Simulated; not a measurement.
# Magnetic order in a calculation of CrAgS₂

CrAgS₂, trigonal, space group R3m (No. 160). Collinear spins, PBEsol+U. Red arrows stand for moments up, blue ones for moments down; the arrows' direction in space is only a way to draw them. Other atoms are drawn small. Thin lines mark a cell that repeats in the calculation.

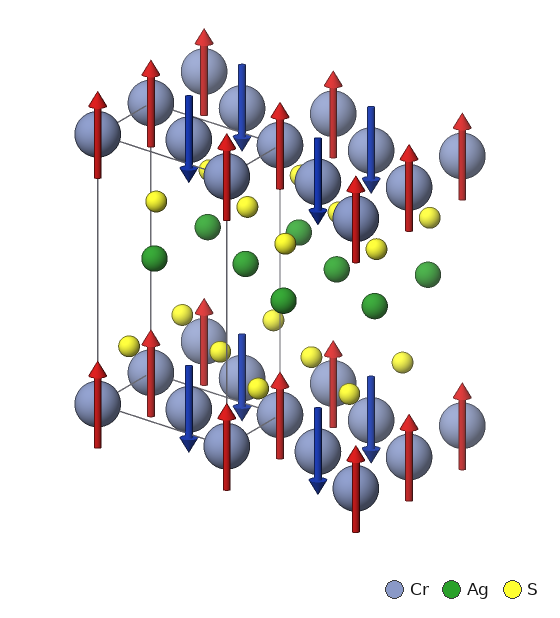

The Cr atoms carry 2.87 μB each, as the program attributes them to the atoms. Counted once each, as many moments point up as down, so the order is antiferromagnetic; the picture shows some atoms more than once. Seen from any one Cr atom, of the 6 Cr at 3.50 Å, 2 are parallel and 4 antiparallel; of the 6 Cr at 6.06 Å, 2 are parallel and 4 antiparallel; all six Cr at 6.99 Å are parallel. One run doesn't tell whether another order has a lower energy.

Measured cost: 44 s on 4 threads of Intel Xeon Platinum 8559C (Emerald Rapids), shared host (SCF, PBEsol+U, spin-polarised, CrAgS2, 8 atoms, k-mesh 10×10×5, cutoff 420 eV).
